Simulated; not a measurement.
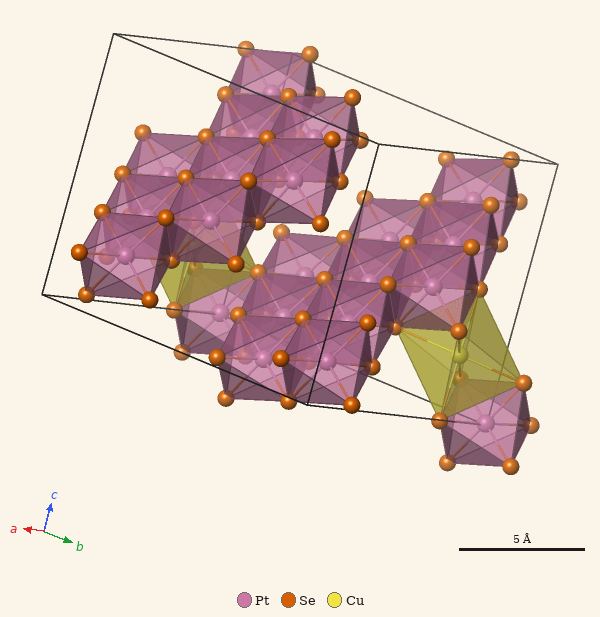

*The structure as given in the input (polyhedral view of the cell of the calculation, seen at an oblique angle; polyhedra are completed across the faces of the cell). An atom can appear more than once, as a periodic image.*

## Run report: CuPt$_{16}$Se$_{32}$ (charge +1), geometry relaxation (part 1 of 3)

System: CuPt$_{16}$Se$_{32}$ (defect cell, 49 atoms in the cell, total charge +1).
Method: DFT PBE, scalar-relativistic, plane waves, PAW, spin-polarised.

The structure derives from a Materials Project entry. It belongs to a series of runs on one base structure; here: Cu interstitial, charge +1, atoms relaxed at the host's cell, started again with a moment of 2 μB.

## The program's output
```
Engine: dft, x86_64-unknown-linux-gnu
Pseudopotentials: kind: paw
Pseudopotential: Pt, paw, valence charge 18, recommended cutoff 420 eV (normal), Pt.paw
Pseudopotential: Se, paw, valence charge 16, recommended cutoff 420 eV (normal), Se.paw
Pseudopotential: Cu, paw, valence charge 19, recommended cutoff 420 eV (normal), Cu.paw
Functional definition: PBE
  parameter kappa = 0.804
  parameter beta = 0.06672455060314922
  exchange = pbe_x(kappa = kappa, mu = beta*pi^2/3)
  correlation = pbe_c(beta = beta)
Crystal: 49 atoms, lattice volume = 1267.876 Å³
Basis set: ecut = 420 eV, 24813 PW (Γ), exchange–correlation on 160×160×160 points (8 copies of the dense FFT grid, shifted against one another)
Bands: 492, of which v1, the nominal top of the filled ones, is band 409 counted from 1 (408 counted from 0)
Symmetry: 4 space group operations
Space group: C2/m (ITA 12), of the structure as read, at distance tolerance 1.1e-4 Å
Magnetic group: BNS 12.58 (UNI 65), of the structure as read, at distance tolerance 1.1e-4 Å
k-points: 4 of 8
Non-local potential: Pt, projectors of the file, l = 0: 3, l = 1: 2, l = 2: 2, l = 3: 1
Non-local potential: Se, projectors of the file, l = 0: 2, l = 1: 2, l = 2: 3, l = 3: 1
Non-local potential: Cu, projectors of the file, l = 0: 3, l = 1: 2, l = 2: 3, l = 3: 1
PAW form: soft (Blöchl's): semilocal exchange-correlation on the pseudo side does not see the compensation charge
PAW one-centre angular grid: Pt, 590 points (default); XC on 64 Gauss nodes
PAW one-centre angular grid: Se, 590 points (default); XC on 64 Gauss nodes
PAW one-centre angular grid: Cu, 590 points (default); XC on 64 Gauss nodes
Initial density: superposition of atomic densities (chi_scale 0.1, normalization cell, long waves kept (reshape's long-wave potential 0.25 eV rms))
Starting moments: Σ|m| = 2 μB on 1 of 49 sites
Initial wavefunctions: pseudopotential atomic-orbital guess
Functional: x = pbe(κ = 0.804, μ = 0.2195149727645171), c = pbe(β = 0.06672455060314922)
SCF iter   1: F=—  HF=-382045.564706 eV  |F-HF|=—  |Δ(HF+E_count)|=         —  Δρ=5.30e-2 (↑3.92e-2 ↓5.30e-2)  dr2=8.89e1  dr2_m=8.14e0  M=0.000 μB ∫|m|=0.197 μB  β_m=0.30  ethr=3.10e-3  ⟨swp⟩=5.1  Hψ=13064  notcnv=0  defer=160
preconditioner: auto → Resta (q_TF=auto, 2.536 Å⁻¹)  ε∞=5.3  [insulator: Δε(μ)=0.445 eV  Ē_g=9.544 eV  σ=0.010 eV  W_gap=1.00  n_scr=338 (ndim 8)  ℏωp=19.8 eV  f_vac=0.208  D(μ)=0.00/eV (n_scr^D=0)  ε∞_Penn≈5.3]
spin=Collinear: Resta preconditioning applied to the charge; magnetization (m = ρ↑ − ρ↓) channel mixes plain (no charge-response kernel on spin).
SCF iter   2: F=—  HF=-382032.144800 eV  |F-HF|=—  |Δ(HF+E_count)|=    1.34e1  Δρ=2.61e-2 (↑2.34e-2 ↓2.61e-2)  dr2=1.03e1  dr2_m=3.84e0  M=0.000 μB ∫|m|=0.211 μB  β_m=0.30  ethr=3.10e-3  ⟨swp⟩=2.0  Hψ=7834  notcnv=0  defer=630
SCF iter   3: F=—  HF=-382030.923834 eV  |F-HF|=—  |Δ(HF+E_count)|=    1.22e0  Δρ=1.60e-2 (↑1.60e-2 ↓1.53e-2)  dr2=2.26e0  dr2_m=1.91e0  M=0.000 μB ∫|m|=0.206 μB  β_m=0.30  ethr=1.26e-3  ⟨swp⟩=2.2  Hψ=4714  notcnv=0  defer=628
SCF iter   4: F=—  HF=-382030.855110 eV  |F-HF|=—  |Δ(HF+E_count)|=   6.87e-2  Δρ=9.41e-3 (↑9.41e-3 ↓9.35e-3)  dr2=3.22e-1  dr2_m=9.75e-1  M=0.000 μB ∫|m|=0.191 μB  β_m=0.30  ethr=2.76e-4  ⟨swp⟩=2.5  Hψ=7236  notcnv=0  defer=628
SCF iter   5: F=—  HF=-382030.911130 eV  |F-HF|=—  |Δ(HF+E_count)|=   5.60e-2  Δρ=8.70e-3 (↑8.70e-3 ↓4.45e-3)  dr2=2.65e-1  dr2_m=4.89e-1  M=0.000 μB ∫|m|=0.188 μB  β_m=0.30  ethr=3.94e-5  ⟨swp⟩=2.4  Hψ=7077  notcnv=0  defer=628
SCF iter   6: F=—  HF=-382030.926474 eV  |F-HF|=—  |Δ(HF+E_count)|=   1.53e-2  Δρ=6.43e-3 (↑6.43e-3 ↓3.74e-3)  dr2=1.33e-1  dr2_m=2.91e-1  M=0.000 μB ∫|m|=0.137 μB  β_m=0.30  ethr=3.24e-5  ⟨swp⟩=1.5  Hψ=4250  notcnv=0  defer=628
Mixer restart at iter 6: flushing history
spin-set hold released at iteration 6 (site moments contracting): the magnetisation degrees of freedom join the quasi-Newton model from the next iteration; the mixer history was flushed
SCF iter   7: F=—  HF=-382030.936807 eV  |F-HF|=—  |Δ(HF+E_count)|=   1.03e-2  Δρ=3.91e-3 (↑3.90e-3 ↓3.91e-3)  dr2=2.60e-2  dr2_m=1.73e-1  M=0.000 μB ∫|m|=0.098 μB  β_m=0.65  ethr=1.63e-5  ⟨swp⟩=2.4  Hψ=5226  notcnv=0  defer=628
SCF iter   8: F=—  HF=-382031.076222 eV  |F-HF|=—  |Δ(HF+E_count)|=   1.39e-1  Δρ=5.51e-3 (↑5.51e-3 ↓3.78e-3)  dr2=8.35e-1  dr2_m=8.80e-3  M=0.000 μB ∫|m|=0.044 μB  β_m=0.37  ethr=3.18e-6  ⟨swp⟩=4.4  Hψ=9043  notcnv=0  defer=628  recentre
SCF iter   9: F=—  HF=-382030.964247 eV  |F-HF|=—  |Δ(HF+E_count)|=   1.12e-1  Δρ=1.29e-3 (↑4.35e-4 ↓1.29e-3)  dr2=1.39e-2  dr2_m=7.76e-3  M=0.000 μB ∫|m|=0.030 μB  β_m=0.46  ethr=3.18e-6  ⟨swp⟩=3.6  Hψ=7905  notcnv=0  defer=628
SCF iter  10: F=—  HF=-382030.969228 eV  |F-HF|=—  |Δ(HF+E_count)|=   4.98e-3  Δρ=2.99e-4 (↑2.33e-4 ↓2.99e-4)  dr2=4.12e-3  dr2_m=2.45e-5  M=0.000 μB ∫|m|=0.009 μB  β_m=0.62  ethr=1.70e-6  ⟨swp⟩=2.0  Hψ=5629  notcnv=0  defer=628
SCF iter  11: F=—  HF=-382030.970415 eV  |F-HF|=—  |Δ(HF+E_count)|=   1.19e-3  Δρ=1.07e-4 (↑1.07e-4 ↓6.18e-5)  dr2=3.97e-4  dr2_m=8.97e-6  M=0.000 μB ∫|m|=0.002 μB  β_m=0.74  ethr=5.03e-7  ⟨swp⟩=2.0  Hψ=6616  notcnv=0  defer=628
SCF iter  12: F=—  HF=-382030.970717 eV  |F-HF|=—  |Δ(HF+E_count)|=   3.02e-4  Δρ=7.61e-5 (↑4.86e-5 ↓7.61e-5)  dr2=1.87e-4  dr2_m=2.50e-6  M=0.000 μB ∫|m|=0.001 μB  β_m=0.87  ethr=4.86e-8  ⟨swp⟩=2.0  Hψ=5540  notcnv=0  defer=628
SCF iter  13: F=—  HF=-382030.970795 eV  |F-HF|=—  |Δ(HF+E_count)|=   7.80e-5  Δρ=1.45e-5 (↑1.45e-5 ↓1.37e-5)  dr2=1.83e-5  dr2_m=3.07e-7  M=0.000 μB ∫|m|=0.000 μB  β_m=0.73  ethr=2.29e-8  ⟨swp⟩=2.0  Hψ=6580  notcnv=0  defer=628
SCF iter  14: F=-382030.970797 eV  HF=-382030.970796 eV  |F-HF|=8.26e-7  |Δ(HF+E_count)|=   1.14e-6  Δρ=5.27e-6 (↑5.27e-6 ↓4.03e-6)  dr2=1.53e-6  dr2_m=1.94e-8  M=0.000 μB ∫|m|=0.000 μB  ethr=1.91e-9  ⟨swp⟩=18.1  Hψ=40708  notcnv=0
WARN: the starting moments were not kept: the SCF closed with an absolute magnetisation of 2.9e-4 μB, where they sum to 2 μB in size (1 site). That is at most 0.1 of that sum. Measured as dr2_m measures the in/out step, that magnetisation stands 6.0e-9 eV from none, at or under the dr2_threshold of 1.6e-5 eV: it is no larger than a step whose dr2_m would equal this threshold. The system may hold no moment; this SCF shows only that its start led to no more than that. To try another start: raise the starting moments (crystal.atoms[].spin, magnetization.per_species, magnetization.initial_magnetization, or on a non-collinear deck that types none of these the spinor_matrix: blocks that start its atoms; where the total moment is fixed, keep their sum and leave initial_magnetization as it is; typed ones take the place of any that the run laid by itself, positive ones on a crystal's lanthanoids without a Hubbard term where scf.initial_density.shell_occupations: [] is typed) or, if the notice of its spin-set hold's release reads "site moments contracting" or "site moments show no strong build", lengthen the hold (scf.mixing.spin_hold: { on: { confirm: 4 } }). Each may lead to a state that holds a moment. A second SCF, from the converged charge density, with the starting moments and any scf.initial_density.shell_occupations laid on it anew, would have followed, and was not run: the deck does not ask for one (magnetization.retry_lost_moments is false, the default). To let it run, set magnetization.retry_lost_moments: true and run the deck again, where that key's refused combinations let it; where memory then withholds it, that run's warning says so.
SCF 1 converged in 14 iterations: F = -382030.970797 eV  dr2 = 1.53e-6
  greatest PAW one-centre occupation: 1.000 electrons in one spin orbital (limit 2), on the Pt atom at site 11 (counted from 0), in its partial waves of l = 0
relax step   1: F+E_penalty+E_count = -382030.97079691 eV  Δ(F+E_penalty+E_count) = +0.000e0 eV  max|allowed force component| = 2.263e-2 eV/Å  Δτ_max = 0.0000 Å  (14 SCF iters, dr2 threshold 1.56e-5 eV, accepted)
Initial density: handed on by an earlier stage of this run
Starting moments: Σ|m| = 2 μB on 1 of 49 sites; this step starts from the density that it was given
Initial wavefunctions: those handed on with the density
iter 1 solved again at ethr=1.88e-10 eV; its pass at ethr=3.10e-3 eV (dr2=1.54e-6 eV) is discarded
SCF iter   1: F=—  HF=-382030.970796 eV  |F-HF|=—  |Δ(HF+E_count)|=         —  Δρ=5.27e-6 (↑5.27e-6 ↓4.04e-6)  dr2=1.54e-6  dr2_m=1.94e-8  M=0.000 μB ∫|m|=0.000 μB  β_m=0.30  ethr=1.88e-10  ⟨swp⟩=1.0  Hψ=9120  notcnv=0
preconditioner: auto → Resta (q_TF=auto, 2.536 Å⁻¹)  ε∞=5.3  [insulator: Δε(μ)=0.675 eV  Ē_g=9.562 eV  σ=0.010 eV  W_gap=1.00  n_scr=338 (ndim 8)  ℏωp=19.8 eV  f_vac=0.233  D(μ)=0.00/eV (n_scr^D=0)  ε∞_Penn≈5.3]
spin=Collinear: Resta preconditioning applied to the charge; magnetization (m = ρ↑ − ρ↓) channel mixes plain (no charge-response kernel on spin).
SCF iter   2: F=—  HF=-382030.970797 eV  |F-HF|=—  |Δ(HF+E_count)|=   5.76e-7  Δρ=5.26e-6 (↑5.26e-6 ↓3.71e-6)  dr2=9.53e-7  dr2_m=1.28e-8  M=0.000 μB ∫|m|=0.000 μB  β_m=0.65  ethr=1.88e-10  ⟨swp⟩=2.0  Hψ=6580  notcnv=0
SCF iter   3: F=—  HF=-382030.970798 eV  |F-HF|=—  |Δ(HF+E_count)|=   1.10e-6  Δρ=4.08e-6 (↑3.23e-6 ↓4.08e-6)  dr2=6.57e-7  dr2_m=2.85e-9  M=0.000 μB ∫|m|=0.000 μB  β_m=0.60  ethr=1.16e-10  ⟨swp⟩=2.0  Hψ=6580  notcnv=0
SCF iter   4: F=—  HF=-382030.970798 eV  |F-HF|=—  |Δ(HF+E_count)|=   1.07e-7  Δρ=4.15e-6 (↑4.15e-6 ↓3.69e-6)  dr2=6.50e-7  dr2_m=6.93e-10  M=0.000 μB ∫|m|=0.000 μB  β_m=0.49  ethr=8.04e-11  ⟨swp⟩=2.0  Hψ=6580  notcnv=0
SCF iter   5: F=-382030.970798 eV  HF=-382030.970798 eV  |F-HF|=4.29e-8  |Δ(HF+E_count)|=   1.67e-8  Δρ=5.69e-7 (↑5.69e-7 ↓4.89e-7)  dr2=3.42e-8  dr2_m=1.16e-10  M=0.000 μB ∫|m|=0.000 μB  ethr=1.22e-11  ⟨swp⟩=7.0  Hψ=22860  notcnv=0
the starting moments were not kept: the SCF closed with an absolute magnetisation of 2.0e-5 μB, where they sum to 2 μB in size (1 site). That is at most 0.1 of that sum. Measured as dr2_m measures the in/out step, that magnetisation stands 1.7e-11 eV from none, at or under the dr2_threshold of 1.0e-7 eV: it is no larger than a step whose dr2_m would equal this threshold.
SCF 2 converged in 5 iterations: F = -382030.970798 eV  dr2 = 3.42e-8
relax step   2: F+E_penalty+E_count = -382030.97079790 eV  Δ(F+E_penalty+E_count) = -9.869e-7 eV  max|allowed force component| = 2.273e-2 eV/Å  Δτ_max = 0.0000 Å  (5 SCF iters, accepted)
```

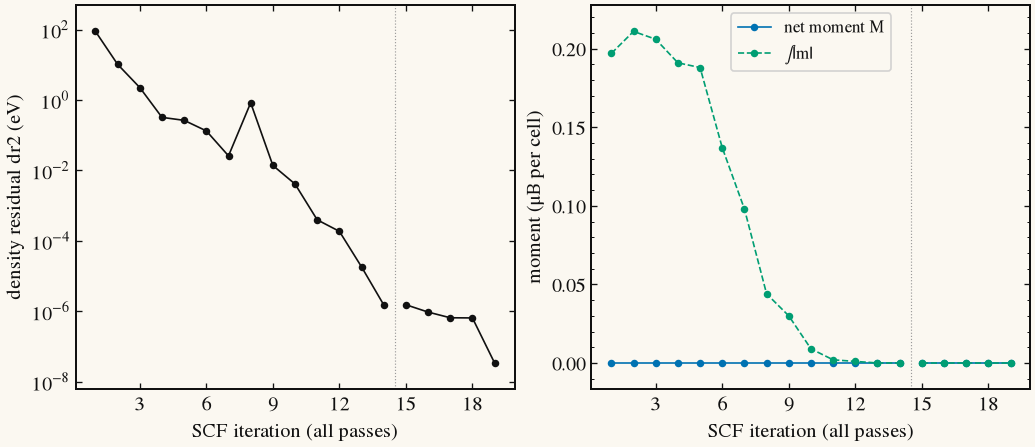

*Convergence of the self-consistent field: density residual dr2 and magnetic moment against the SCF iteration. The dotted lines part the SCF passes of the relaxation: geometry steps, rejected trials and re-solves on a re-selected basis.*

The passes take 14 and 5 iterations. The net moment stays at 0.0 μB per cell, and ∫|m| falls to zero.

```
SCF converged after 5 iterations
Magnetization: 0.0000 μB (409.0000 up, 409.0000 down)
Absolute magnetization: 0.0000 μB (∫|ρ↑−ρ↓|, with the PAW one-centre terms)
Spin contamination: 0.0000 ħ² per cell (⟨S²⟩ above its minimum at these occupations)
Per-site moments (μB) at R_I (Å): [(1.1580244272647396e-7, 1.0402009057792172), (1.1349029849109141e-7, 1.0400965968232774), (1.1580244287213013e-7, 1.0402009057792159), (1.4181871689047164e-7, 1.038606555704531), (1.311213845344865e-7, 1.0411912522579434), (1.1580244270103633e-7, 1.0402009057792159), (1.1349029857084974e-7, 1.0400965968232776), (1.1349029850092778e-7, 1.0400965968232767), (1.311213843133393e-7, 1.041191252257945), (1.1580244253481739e-7, 1.0402009057792168), (-4.772366310289246e-8, 1.042507159879673), (-4.77236632190664e-8, 1.0425071598796727), (1.311213844811578e-7, 1.0411912522579443), (1.1349029847559863e-7, 1.0400965968232763), (1.3112138470430863e-7, 1.0411912522579434), (1.4181871680979056e-7, 1.038606555704531), (-1.1637081311955413e-7, 1.042640933490324), (1.6066082803243104e-7, 1.042986526427038), (9.636433996575662e-8, 1.038853800828016), (2.533846232020369e-9, 1.0386065557045312), (2.3965827203714265e-7, 1.0402009057792159), (-1.1637081311835078e-7, 1.0426409334903226), (-6.154981141082941e-7, 1.0466265849126353), (2.533845989099343e-9, 1.038606555704531), (-1.406071008778835e-7, 1.0411036925166537), (5.48666617432778e-8, 1.042175839000065), (1.492720710638242e-7, 1.0400965968232767), (1.606608283047192e-7, 1.0429865264270386), (2.3965827216994196e-7, 1.0402009057792168), (1.4927207085158517e-7, 1.0400965968232774), (-7.113007431558611e-7, 1.047845513690797), (-6.154981140517079e-7, 1.0466265849126346), (1.6066082801154686e-7, 1.0429865264270386), (5.486666183873545e-8, 1.042175839000065), (2.53384620984577e-9, 1.038606555704531), (-1.1637081346107086e-7, 1.0426409334903235), (-6.154981140831026e-7, 1.0466265849126348), (2.53384631937391e-9, 1.0386065557045312), (-7.113007429540161e-7, 1.047845513690798), (9.636433996809785e-8, 1.0388538008280173), (1.4927207087345032e-7, 1.0400965968232776), (1.606608278691882e-7, 1.0429865264270395), (2.3965827200221546e-7, 1.0402009057792172), (-1.1637081314291066e-7, 1.0426409334903233), (1.492720710375346e-7, 1.0400965968232763), (-1.4060710055631089e-7, 1.0411036925166537), (-6.154981140852635e-7, 1.0466265849126353), (2.396582718389884e-7, 1.0402009057792159), (-6.574488914564095e-7, 1.1476974465127434)]
Free energy (F): -382030.970798 eV
Harris-Foulkes:  -382030.970798 eV  (|F-HF|=4.29e-8)
Internal energy: -382030.970798 eV  (E = F + TS)
E sigma→0 (E₀):  -382030.970798 eV
Fermi energy:    8.765850 eV
--- Per-component energies (eV) ---
  E_band       = -18926.001668
  E_kinetic    = 14239.075581
  E_local      = -152717.027060  (includes V_loc(G=0)·N_el)
  E_nonlocal   = -15445.716166
  E_hartree    = 70598.060086
  E_xc         = -7585.882696
  E_vxc        = -8066.905456  (∫ρ·V_xc dr)
  E_paw        = -214122.911730  (= ΣΔE_a)
  E_vpaw       = 1868.497837  (= ΣTr[D̂ρ^β])
  E_aug_tail   = -0.015726  (compensation charges beyond the density's cutoff)
  E_ewald      = -76996.553087
  E_smearing   = -0.000000  (= −TS)
  E_closure    = 0.000000  (closes the sum)
  E_deformation_potential = 14.101586  (in the stress; not in F)
  Σ components = -382030.970798   (vs F -382030.970798, Δ=0.00e0)
--- Forces (eV/Å), atoms counted from 1 ---
  atom   1  Pt     0.01993841     0.00938767    -0.00398423
  atom   2  Pt     0.01155313    -0.00605323    -0.00613402
  atom   3  Pt    -0.01993841     0.00938767    -0.00398423
  atom   4  Pt    -0.00000000    -0.00802143     0.00127816
  atom   5  Pt     0.00467741    -0.00340439    -0.00088549
  atom   6  Pt     0.01993841    -0.00938767     0.00398423
  atom   7  Pt    -0.01155313     0.00605323     0.00613402
  atom   8  Pt    -0.01155313    -0.00605323    -0.00613402
  atom   9  Pt    -0.00467741    -0.00340439    -0.00088549
  atom  10  Pt    -0.01993841    -0.00938767     0.00398423
  atom  11  Pt     0.00000000     0.01021802    -0.00047075
  atom  12  Pt     0.00000000    -0.01021802     0.00047075
  atom  13  Pt     0.00467741     0.00340439     0.00088549
  atom  14  Pt     0.01155313     0.00605323     0.00613402
  atom  15  Pt    -0.00467741     0.00340439     0.00088549
  atom  16  Pt     0.00000000     0.00802143    -0.00127816
  atom  17  Se     0.00516605     0.00039416    -0.00391788
  atom  18  Se     0.01072855    -0.00410937     0.00998091
  atom  19  Se     0.00000000    -0.00039037     0.00040444
  atom  20  Se    -0.00327276     0.00278898     0.00542871
  atom  21  Se     0.01112109    -0.00863759     0.01031569
  atom  22  Se    -0.00516605     0.00039416    -0.00391788
  atom  23  Se     0.02061259     0.00630344     0.00387234
  atom  24  Se     0.00327276     0.00278898     0.00542871
  atom  25  Se    -0.00000000     0.00941836    -0.00058569
  atom  26  Se    -0.00000000     0.00258276     0.00330651
  atom  27  Se     0.00115836     0.01086307     0.00210662
  atom  28  Se    -0.01072855    -0.00410937     0.00998091
  atom  29  Se    -0.01112109    -0.00863759     0.01031569
  atom  30  Se    -0.00115836     0.01086307     0.00210662
  atom  31  Se     0.00000000    -0.01988407     0.02272841
  atom  32  Se    -0.02061259     0.00630344     0.00387234
  atom  33  Se     0.01072855     0.00410937    -0.00998091
  atom  34  Se     0.00000000    -0.00258276    -0.00330651
  atom  35  Se    -0.00327276    -0.00278898    -0.00542871
  atom  36  Se     0.00516605    -0.00039416     0.00391788
  atom  37  Se     0.02061259    -0.00630344    -0.00387234
  atom  38  Se     0.00327276    -0.00278898    -0.00542871
  atom  39  Se    -0.00000000     0.01988407    -0.02272841
  atom  40  Se    -0.00000000     0.00039037    -0.00040444
  atom  41  Se     0.00115836    -0.01086307    -0.00210662
  atom  42  Se    -0.01072855     0.00410937    -0.00998091
  atom  43  Se     0.01112109     0.00863759    -0.01031569
  atom  44  Se    -0.00516605    -0.00039416     0.00391788
  atom  45  Se    -0.00115836    -0.01086307    -0.00210662
  atom  46  Se     0.00000000    -0.00941836     0.00058569
  atom  47  Se    -0.02061259    -0.00630344    -0.00387234
  atom  48  Se    -0.01112109     0.00863759    -0.01031569
  atom  49  Cu    -0.00000000    -0.00000000     0.00000000
  max |Σ_I F_I| component: 5.20e-18 eV/Å
```

Timing: the PBE relaxation behind this (49 atoms in its input) took 2.2 min of wall time on 4 threads of AMD EPYC 9R45 (Zen 5), with a peak memory of 7.4 GiB. Command: `dft run input.yaml --threads 4 --pin off --max-ram 10240MiB --backend cpu --events-out ev --progress --plain --runs-dir out`. The machine was shared, so the time is rough. The program was a development build.
